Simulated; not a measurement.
## Field-gradient calculation of TaN

System: TaN (P6₃mc, 4 atoms in the cell).
Method: DFT, PBEsol, plane-wave PAW, default files, scalar-relativistic, spin-polarised.

It belongs to a series of runs on one base structure; here: functional PBEsol at the relaxed positions. Figures and captions count atoms from 1; the log counts them from 0 in places.

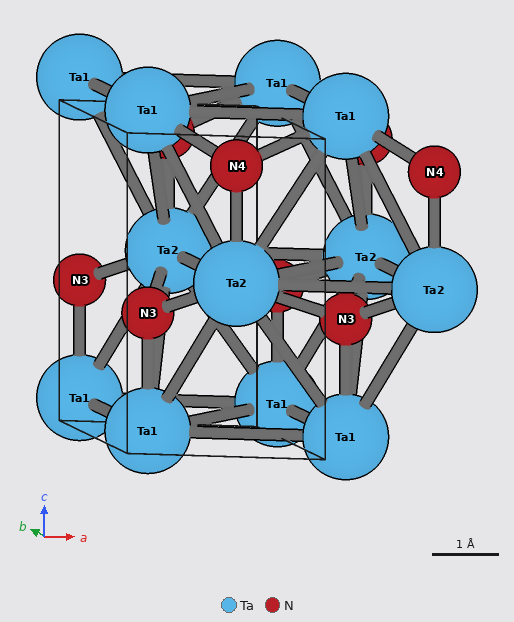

*The input geometry (ball-and-stick view of the cell of the calculation, repeated 2 × 2 × 1, seen slightly off an axis; atoms are numbered from 1 in the order of the input).*

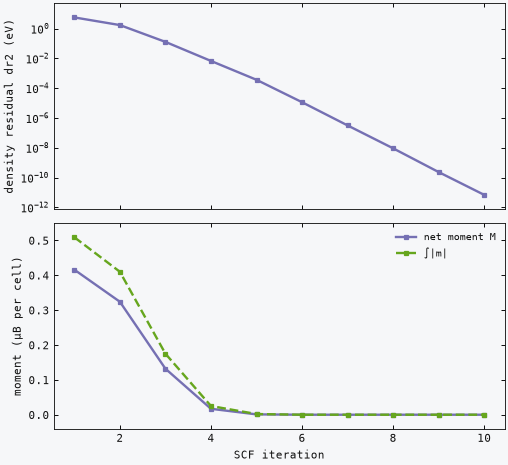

*Convergence of the self-consistent field: density residual dr2 and magnetic moment against the SCF iteration.*

The residual falls at every step. The net moment goes from 0.4 to 0.0 μB per cell, and ∫|m| falls to zero.

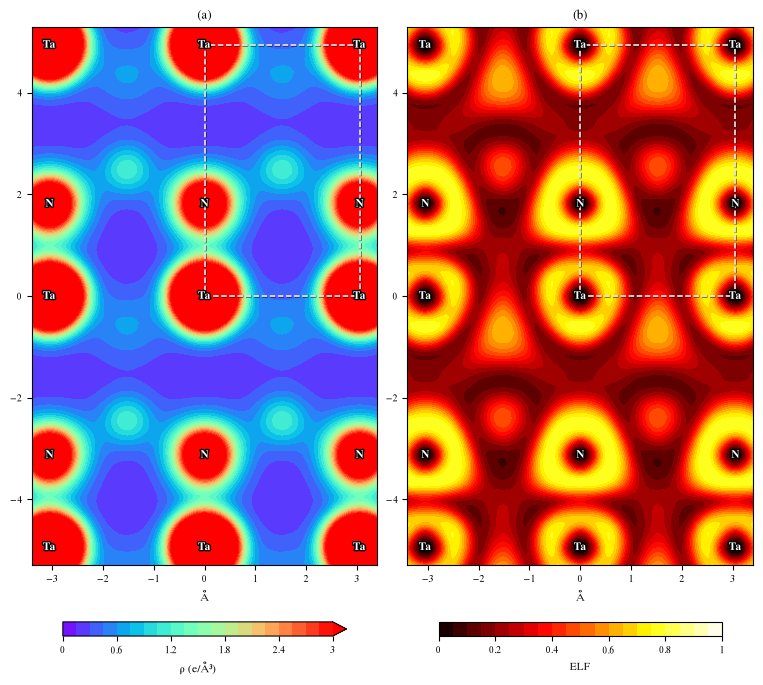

*(a) valence electron density; (b) ELF on the (100) plane of the conventional cell.*

Atoms in the plane: Ta and N. Ta–N (1.81 Å): the density is about 1.5 e/Å³ at the midpoint; the ELF peaks at about 0.80 in the valence shell of N, 0.5 Å from its nucleus, and drops to about 0.35 between the two atoms. Ta–Ta (3.05 Å): ρ is about 0.4 e/Å³ halfway; the ELF is about 0.40 at the midpoint (no shared electron pair). Away from the nuclei the density in this plane falls to 0.17 e/Å³ at its lowest. The strong features right at Ta lie inside the PAW spheres (semicore, d or f shells) and say nothing about bonding. In a PAW calculation such maps are meaningful between the atoms, not at the nuclei.

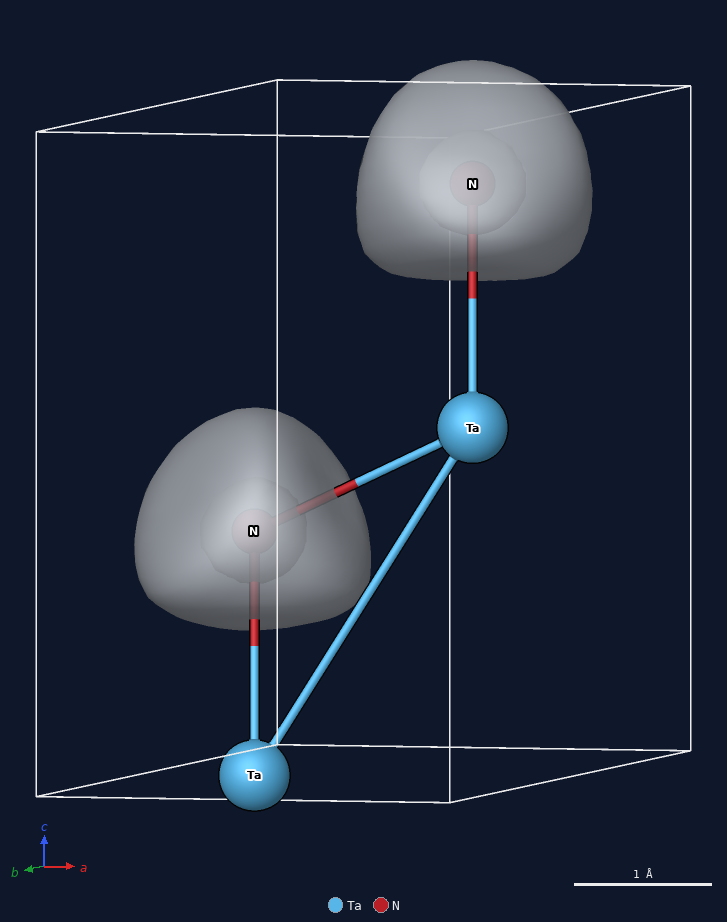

*Isosurface of the electron localisation function at 0.6 (grey), seen at an oblique angle. Core shells and regions of very low density are left out. Sticks mark near contacts. The outline is the cell set on symmetry axes.*

Along the contacts the grid gives the following. Ta–N (1.81 Å): the ELF peaks at about 0.80 in the valence shell of N, 0.5 Å from its nucleus, and drops to about 0.35 between the two atoms. Ta–Ta (3.03 Å): the ELF is about 0.50 at the midpoint; no shared electron pair.

These pictures come from the run below.

### The input
```yaml
crystal:
  lattice:
    - [3.0500010905, 0.0, 0.0]
    - [-1.5250005453, 2.641378426, 0.0]
    - [0.0, 0.0, 4.94]
  atoms:
    - { symbol: Ta, position: [0.3333333333, 0.6666666667, 0.0089485623], spin: 2.0 }
    - { symbol: Ta, position: [0.6666666667, 0.3333333333, 0.5089485623], spin: 2.0 }
    - { symbol: "N", position: [0.3333333333, 0.6666666667, 0.3760514377] }
    - { symbol: "N", position: [0.6666666667, 0.3333333333, 0.8760514377] }
magnetization:
  spin_polarized: true
kpoints:
  mp_grid: { grid: [17, 17, 10] }
scf:
  occupations: { method: fermi_dirac, width: 0.05 }
hamiltonian:
  xc: pbesol
  pseudopotentials: { kind: paw }
output:
  forces: true
  stress: true
  populations: true
  efg:
    quadrupole_moments_barn: { Ta: 3.17, "N": 0.02044 }
    contact_densities: true
  write_density: true
  write_potential: true
  elf: true
  volumetric_format: npy
```

Launched with:
```bash
dft run input.yaml --threads 1 --pin off --max-ram 3072MiB --backend cpu --events-out ev --progress --plain --runs-dir out
```

### What the program printed
```
Ta: output.efg is read without spin–orbit coupling, which moves field gradients at and beside such atoms by some per cent and up to a factor of two; PAW files take it under magnetization.noncollinear and magnetization.spin_orbit
Engine: dft, x86_64-unknown-linux-gnu
Pseudopotentials: kind: paw
Pseudopotential: Ta, paw, valence charge 13, recommended cutoff 420 eV (normal), Ta.paw
Pseudopotential: N, paw, valence charge 5, recommended cutoff 420 eV (normal), N.paw
Functional definition: PBEsol
  exchange = pbesol_x
  correlation = pbesol_c
Crystal: 4 atoms, lattice volume = 39.798 Å³
Basis set: ecut = 420 eV, 785 PW (Γ), exchange–correlation on 48×48×72 points (8 copies of the dense FFT grid, shifted against one another)
Bands: 24, of which v1, the nominal top of the filled ones, is band 18 counted from 1 (17 counted from 0)
Symmetry: 12 space group operations
Space group: P63mc (ITA 186), of the structure as read, at distance tolerance 3.4e-5 Å
Magnetic group: BNS 186.203 (UNI 1433), of the structure as read, at distance tolerance 3.4e-5 Å
k-points: 198 of 2890 (time reversal used)
Non-local potential: Ta, projectors of the file, l = 0: 3, l = 1: 2, l = 2: 2, l = 3: 1
Non-local potential: N, projectors of the file, l = 0: 2, l = 1: 2, l = 2: 1
PAW form: soft (Blöchl's): semilocal exchange-correlation on the pseudo side does not see the compensation charge
PAW frozen core: Ta, regenerated for the run's functional, and the local potential with it (the file was generated under x = pbe(κ = 0.804, μ = 0.2195149727645171), c = pbe(β = 0.06672455060314922))
PAW frozen core: N, regenerated for the run's functional, and the local potential with it (the file was generated under x = pbe(κ = 0.804, μ = 0.2195149727645171), c = pbe(β = 0.06672455060314922))
PAW one-centre angular grid: Ta, 590 points (default); XC on 64 Gauss nodes
PAW one-centre angular grid: N, 110 points (default); XC on 64 Gauss nodes
Initial density: superposition of atomic densities (chi_scale 0.1, normalization cell, long waves kept (reshape's long-wave potential 0.00 eV rms))
Starting moments: Σ|m| = 4 μB on 2 of 4 sites
Initial wavefunctions: pseudopotential atomic-orbital guess
Functional: x = pbesol(κ = 0.804, μ = 0.12345679012345678), c = pbesol(β = 0.046)
SCF iter   1: F=—  HF=-20369.650478 eV  |F-HF|=—  |Δ(HF+E_count)|=         —  Δρ=8.26e-2 (↑8.26e-2 ↓7.97e-2)  dr2=5.62e0  dr2_m=1.11e0  M=0.416 μB ∫|m|=0.509 μB  β_m=0.30  ethr=3.10e-3  ⟨swp⟩=5.9  Hψ=43596  notcnv=0
Mixer restart at iter 1: flushing history
preconditioner: auto → Kerker (q_TF=auto, 2.683 Å⁻¹)  [metal: Δε(μ)=0.008 eV  Ē_g=12.644 eV  σ=0.050 eV  W_gap=0.04  n_scr=10 (ndim 8)  ℏωp=26.3 eV  f_vac=0.000  D(μ)=1.38/eV (n_scr^D=8)]
spin=Collinear: Kerker preconditioning applied to the charge; magnetization (m = ρ↑ − ρ↓) channel mixes plain (no charge-response kernel on spin).
SCF iter   2: F=—  HF=-20368.379850 eV  |F-HF|=—  |Δ(HF+E_count)|=    1.27e0  Δρ=5.16e-2 (↑5.14e-2 ↓5.16e-2)  dr2=1.72e0  dr2_m=5.76e-1  M=0.324 μB ∫|m|=0.410 μB  β_m=0.51  ethr=3.10e-3  ⟨swp⟩=2.0  Hψ=17894  notcnv=0  defer=250
SCF iter   3: F=—  HF=-20368.705949 eV  |F-HF|=—  |Δ(HF+E_count)|=   3.26e-1  Δρ=1.77e-2 (↑1.32e-2 ↓1.77e-2)  dr2=1.28e-1  dr2_m=4.56e-2  M=0.132 μB ∫|m|=0.175 μB  β_m=0.75  ethr=3.10e-3  ⟨swp⟩=2.1  Hψ=15607  notcnv=0  defer=250
SCF iter   4: F=—  HF=-20368.885270 eV  |F-HF|=—  |Δ(HF+E_count)|=   1.79e-1  Δρ=2.20e-3 (↑2.20e-3 ↓1.80e-3)  dr2=6.72e-3  dr2_m=2.38e-4  M=0.017 μB ∫|m|=0.025 μB  β_m=0.88  ethr=3.56e-4  ⟨swp⟩=2.3  Hψ=19187  notcnv=0  defer=349
SCF iter   5: F=—  HF=-20368.886004 eV  |F-HF|=—  |Δ(HF+E_count)|=   7.34e-4  Δρ=5.95e-4 (↑5.95e-4 ↓4.26e-4)  dr2=3.65e-4  dr2_m=1.09e-5  M=0.001 μB ∫|m|=0.002 μB  β_m=0.94  ethr=1.87e-5  ⟨swp⟩=2.1  Hψ=13203  notcnv=0  defer=349
SCF iter   6: F=—  HF=-20368.886304 eV  |F-HF|=—  |Δ(HF+E_count)|=   3.00e-4  Δρ=1.00e-4 (↑9.87e-5 ↓1.00e-4)  dr2=1.14e-5  dr2_m=1.34e-7  M=-0.000 μB ∫|m|=0.000 μB  β_m=0.97  ethr=1.01e-6  ⟨swp⟩=2.1  Hψ=12829  notcnv=0  defer=349
SCF iter   7: F=—  HF=-20368.886221 eV  |F-HF|=—  |Δ(HF+E_count)|=   8.29e-5  Δρ=1.72e-5 (↑1.72e-5 ↓1.36e-5)  dr2=3.15e-7  dr2_m=9.78e-9  M=-0.000 μB ∫|m|=0.000 μB  β_m=0.98  ethr=3.18e-8  ⟨swp⟩=2.3  Hψ=15509  notcnv=0  defer=349
SCF iter   8: F=—  HF=-20368.886221 eV  |F-HF|=—  |Δ(HF+E_count)|=   6.45e-8  Δρ=3.03e-6 (↑3.03e-6 ↓2.59e-6)  dr2=9.13e-9  dr2_m=5.05e-10  M=-0.000 μB ∫|m|=0.000 μB  β_m=0.99  ethr=8.75e-10  ⟨swp⟩=2.6  Hψ=13383  notcnv=0  defer=349
SCF iter   9: F=—  HF=-20368.886221 eV  |F-HF|=—  |Δ(HF+E_count)|=  7.35e-10  Δρ=4.57e-7 (↑4.57e-7 ↓4.52e-7)  dr2=2.32e-10  dr2_m=3.54e-12  M=-0.000 μB ∫|m|=0.000 μB  β_m=1.00  ethr=2.54e-11  ⟨swp⟩=2.2  Hψ=13196  notcnv=0  defer=349
SCF iter  10: F=-20368.886221 eV  HF=-20368.886221 eV  |F-HF|=3.64e-12  |Δ(HF+E_count)|=  5.82e-11  Δρ=8.08e-8 (↑8.08e-8 ↓7.34e-8)  dr2=6.86e-12  dr2_m=3.66e-13  M=0.000 μB ∫|m|=0.000 μB  ethr=1.00e-12  ⟨swp⟩=8.1  Hψ=48801  notcnv=0
SCF 1 converged in 10 iterations: F = -20368.886221 eV  dr2 = 6.86e-12
  greatest PAW one-centre occupation: 1.000 electrons in one spin orbital (limit 2), on the Ta atom at site 1 (counted from 0), in its partial waves of l = 0
the search or the solves at the SCF's close seem to have found levels that the self-consistency loop had missed (the run counts 1). By its estimate they hold under 1e-12 electrons; where the run keeps them, the occupations were computed again with them
WARN: the starting moments were not kept: the SCF closed with an absolute magnetisation of 7.6e-7 μB, where they sum to 4 μB in size (2 sites). That is at most 0.1 of that sum. Measured as dr2_m measures the in/out step, that magnetisation stands 6.9e-14 eV from none, at or under the dr2_threshold of 1.0e-7 eV: it is no larger than a step whose dr2_m would equal this threshold. The system may hold no moment; this SCF shows only that its start led to no more than that. To try another start: raise the starting moments (crystal.atoms[].spin, magnetization.per_species, magnetization.initial_magnetization, or on a non-collinear deck that types none of these the spinor_matrix: blocks that start its atoms; where the total moment is fixed, keep their sum and leave initial_magnetization as it is; typed ones take the place of any that the run laid by itself, positive ones on a crystal's lanthanoids without a Hubbard term where scf.initial_density.shell_occupations: [] is typed) or, if the notice of its spin-set hold's release reads "site moments contracting" or "site moments show no strong build", lengthen the hold (scf.mixing.spin_hold: { on: { confirm: 4 } }). Each may lead to a state that holds a moment. A second SCF, from the converged charge density, with the starting moments and any scf.initial_density.shell_occupations laid on it anew, would have followed, and was not run: the deck does not ask for one (magnetization.retry_lost_moments is false, the default). To let it run, set magnetization.retry_lost_moments: true and run the deck again, where that key's refused combinations let it; where memory then withholds it, that run's warning says so.
SCF converged after 10 iterations
Magnetization: 0.0000 μB (18.0000 up, 18.0000 down)
Absolute magnetization: 0.0000 μB (∫|ρ↑−ρ↓|, with the PAW one-centre terms)
Spin contamination: 0.0000 ħ² per cell (⟨S²⟩ above its minimum at these occupations)
Per-site moments (μB) at R_I (Å): [(5.5577206265275375e-8, 0.7480638843463501), (5.557720630792395e-8, 0.7480638843463503), (-1.0837544233782004e-7, 0.7480638843463501), (-1.083754423131746e-7, 0.7480638843463503)]
Free energy (F): -20368.886221 eV
Harris-Foulkes:  -20368.886221 eV  (|F-HF|=3.64e-12)
Internal energy: -20368.872662 eV  (E = F + TS)
E sigma→0 (E₀):  -20368.879442 eV
Entropy (-TS):   -0.013559 eV (-3.390 meV/atom)
Fermi energy:    22.422441 eV
--- Per-component energies (eV) ---
  E_band       = -52.767080
  E_kinetic    = 1042.044323
  E_local      = -1349.033265  (includes V_loc(G=0)·N_el)
  E_nonlocal   = 139.839096
  E_hartree    = 485.269328
  E_xc         = -565.266097
  E_vxc        = -575.429782  (∫ρ·V_xc dr)
  E_paw        = -16799.860407  (= ΣΔE_a)
  E_vpaw       = -280.726673  (= ΣTr[D̂ρ^β])
  E_aug_tail   = 0.000543  (compensation charges beyond the density's cutoff)
  E_ewald      = -3322.349673
  E_core_change = 0.483491  (= ΣΔE_core)
  E_smearing   = -0.013559  (= −TS)
  E_closure    = 0.000000  (closes the sum)
  Σ components = -20368.886221   (vs F -20368.886221, Δ=0.00e0)
--- Forces (eV/Å), atoms counted from 1 ---
  atom   1  Ta     0.00000000    -0.00000000    -0.00512893
  atom   2  Ta     0.00000000     0.00000000    -0.00512893
  atom   3  N     -0.00000000    -0.00000000     0.00512957
  atom   4  N      0.00000000     0.00000000     0.00512957
  max |Σ_I F_I| component: 1.26e-6 eV/Å
--- Stress (GPa, compression-positive) ---
      115.438500      -0.000000       0.000000
        0.000000     115.438500       0.000000
        0.000000       0.000000     147.997816
  P = ⅓ Tr σ = 126.2916 GPa (1262.916 kbar)
--- PAW observables at the nuclei: V_zz in 10²¹ V/m², potentials from the cell's mean, atoms counted from 1 ---
  atom   1  Ta V_zz =    -7.224408   η = 0.0000   by run symmetry: allowed   C_q = -553.7527 MHz
            electrostatic potential = -14505.374592 V   contact ρ = 8144227.097771 e/Å³   contact ρ_s (e/Å³): all electrons -0.000007, valence +0.000002
  atom   2  Ta V_zz =    -7.224408   η = 0.0000   by run symmetry: allowed   C_q = -553.7527 MHz
            electrostatic potential = -14505.374592 V   contact ρ = 8144227.097771 e/Å³   contact ρ_s (e/Å³): all electrons -0.000007, valence +0.000002
  atom   3  N  V_zz =    -0.769591   η = 0.0000   by run symmetry: allowed   C_q = -0.3804 MHz
            electrostatic potential = -532.073863 V   contact ρ = 1405.001976 e/Å³   contact ρ_s (e/Å³): all electrons -0.000001, valence -0.000001
  atom   4  N  V_zz =    -0.769591   η = 0.0000   by run symmetry: allowed   C_q = -0.3804 MHz
            electrostatic potential = -532.073863 V   contact ρ = 1405.001976 e/Å³   contact ρ_s (e/Å³): all electrons -0.000001, valence -0.000001
--- Band table (eV; the first three rows and the last of 396) ---
  k-point 0 ↑: bands = ["-45.7283", "-45.6286", "-13.7189", "-12.3700", "-12.3700", "-12.2800", "-12.1663", "-12.1663", "3.3396", "5.2714", "13.8213", "13.8213", "13.8358", "15.0323", "15.0323", "15.1667", "21.5273", "21.5273", "22.1452", "23.5147", "25.0619", "25.0619", "28.0560", "28.1574"]
  k-point 1 ↑: bands = ["-45.7259", "-45.6310", "-13.6875", "-12.3651", "-12.3651", "-12.3201", "-12.1714", "-12.1714", "3.4116", "5.2543", "13.7689", "13.8403", "13.8403", "14.9888", "14.9888", "14.9894", "21.6240", "21.6240", "22.2716", "23.7214", "25.0847", "25.0847", "28.1332", "28.1799"]
  k-point 2 ↑: bands = ["-45.7188", "-45.6382", "-13.5958", "-12.4348", "-12.3508", "-12.3508", "-12.1861", "-12.1861", "3.6156", "5.1958", "13.6028", "13.8979", "13.8979", "14.5517", "14.8680", "14.8680", "21.9081", "21.9081", "22.6141", "24.1723", "25.0687", "25.0687", "28.0650", "28.0650"]
  k-point 197 ↓: bands = ["-45.6113", "-45.6113", "-13.4453", "-13.4453", "-12.8476", "-12.8476", "-12.5090", "-12.5090", "5.8919", "5.8919", "13.7594", "13.7594", "14.5656", "14.5656", "16.5446", "16.5446", "20.7166", "20.7166", "24.3192", "24.3192", "26.0960", "26.0960", "26.9249", "26.9249"]
--- Löwdin populations: 4 sites ---
  site symbol       q [e]    m [muB]
     0     Ta     12.4032     0.0000
     1     Ta     12.4032     0.0000
     2      N      5.4922    -0.0000
     3      N      5.4922    -0.0000
  spilling = 0.005809 (of n_electrons = 36.000000)
```

### File populations.tsv
```
# site	symbol	l	j	q_up	q_dn
# orbitals = lowdin
# n_electrons = 36.000000
# spilling = 0.005809
0	Ta	0_5S	-	0.965346	0.965346
0	Ta	0_6S	-	0.241233	0.241233
0	Ta	1_5P	-	2.973958	2.973958
0	Ta	2_5D	-	2.021086	2.021086
1	Ta	0_5S	-	0.965346	0.965346
1	Ta	0_6S	-	0.241233	0.241233
1	Ta	1_5P	-	2.973958	2.973958
1	Ta	2_5D	-	2.021086	2.021086
2	N	0_2S	-	0.682063	0.682063
2	N	1_2P	-	2.064035	2.064035
3	N	0_2S	-	0.682063	0.682063
3	N	1_2P	-	2.064035	2.064035
```

### File v_z.tsv
```
# z_ang	v_es[eV]	v_tot_up[eV]	v_tot_dn[eV]
# format = dft-planar-average/11
# xc	pbesol
# density_cutoff_ev	1680
# datasets	Ta=:simpson_from_first_knot:soft:shift=-1016877	N=:simpson_from_first_knot:soft:shift=-194789
# lattice	3.050001091	0.000000000	0.000000000
# lattice	-1.525000545	2.641378426	0.000000000
# lattice	0.000000000	0.000000000	4.940000000
# sites	4
# site	73	-0.000000000	1.760918951	0.044205898
# site	73	1.525000545	0.880459475	2.514205898
# site	7	-0.000000000	1.760918951	1.857694102
# site	7	1.525000545	0.880459475	4.327694102
0.000000	5.518571e-1	-1.593928e1	-1.593928e1
0.137222	1.908602e0	-1.405893e1	-1.405893e1
0.274444	3.845854e0	-1.136236e1	-1.136236e1
0.411667	6.521076e0	-7.704155e0	-7.704155e0
0.548889	9.597840e0	-3.498778e0	-3.498778e0
0.686111	1.264766e1	6.584373e-1	6.584382e-1
0.823333	1.535355e1	4.165198e0	4.165200e0
0.960556	1.747567e1	6.541909e0	6.541910e0
1.097778	1.868474e1	7.689819e0	7.689820e0
1.235000	1.832866e1	6.991480e0	6.991480e0
1.372222	1.633814e1	4.411758e0	4.411758e0
1.509444	1.316061e1	5.175621e-1	5.175623e-1
1.646667	9.412955e0	-4.084212e0	-4.084212e0
1.783889	5.852128e0	-8.569474e0	-8.569474e0
1.921111	2.938654e0	-1.240827e1	-1.240827e1
2.058333	8.949565e-1	-1.521619e1	-1.521619e1
2.195556	-1.579545e-1	-1.675459e1	-1.675459e1
2.332778	-2.250412e-1	-1.694269e1	-1.694269e1
2.470000	5.518571e-1	-1.593928e1	-1.593928e1
2.607222	1.908602e0	-1.405893e1	-1.405893e1
2.744444	3.845854e0	-1.136236e1	-1.136236e1
2.881667	6.521076e0	-7.704155e0	-7.704155e0
3.018889	9.597840e0	-3.498778e0	-3.498778e0
3.156111	1.264766e1	6.584373e-1	6.584382e-1
3.293333	1.535355e1	4.165198e0	4.165200e0
3.430556	1.747567e1	6.541909e0	6.541910e0
3.567778	1.868474e1	7.689819e0	7.689820e0
3.705000	1.832866e1	6.991480e0	6.991480e0
3.842222	1.633814e1	4.411758e0	4.411758e0
3.979444	1.316061e1	5.175621e-1	5.175623e-1
4.116667	9.412955e0	-4.084212e0	-4.084212e0
4.253889	5.852128e0	-8.569474e0	-8.569474e0
4.391111	2.938654e0	-1.240827e1	-1.240827e1
4.528333	8.949565e-1	-1.521619e1	-1.521619e1
4.665556	-1.579545e-1	-1.675459e1	-1.675459e1
4.802778	-2.250412e-1	-1.694269e1	-1.694269e1
```

### Results in brief

```tsv
quantity	value
outcome	converged
space group (tolerance 0.01 Å)	P6₃mc (186)
electrons treated	36
free energy	−20368.8862 eV
Fermi energy	22.422 eV
net moment of the cell	0.00 μB
integrated absolute moment	0.00 μB
pressure	126.29 GPa
field gradient V_zz (10²¹ V/m²)	Ta −7.22, Ta −7.22, N −0.77, N −0.77
largest force (length of the vector)	0.005 eV/Å
hardware	1 thread of Intel Xeon @ 2.50GHz (Skylake/Cascade Lake), 64 GiB of memory available, shared host
wall time	56 s
peak memory	0.72 GiB
```

### Remarks

The source structure is a doubtful database entry. The program warns: the field gradients leave out spin–orbit coupling; some starting moments were not kept. Spin–orbit coupling is left out, which matters for Ta. The cell is under a pressure of 126 GPa at this level, so it is not at its equilibrium volume.
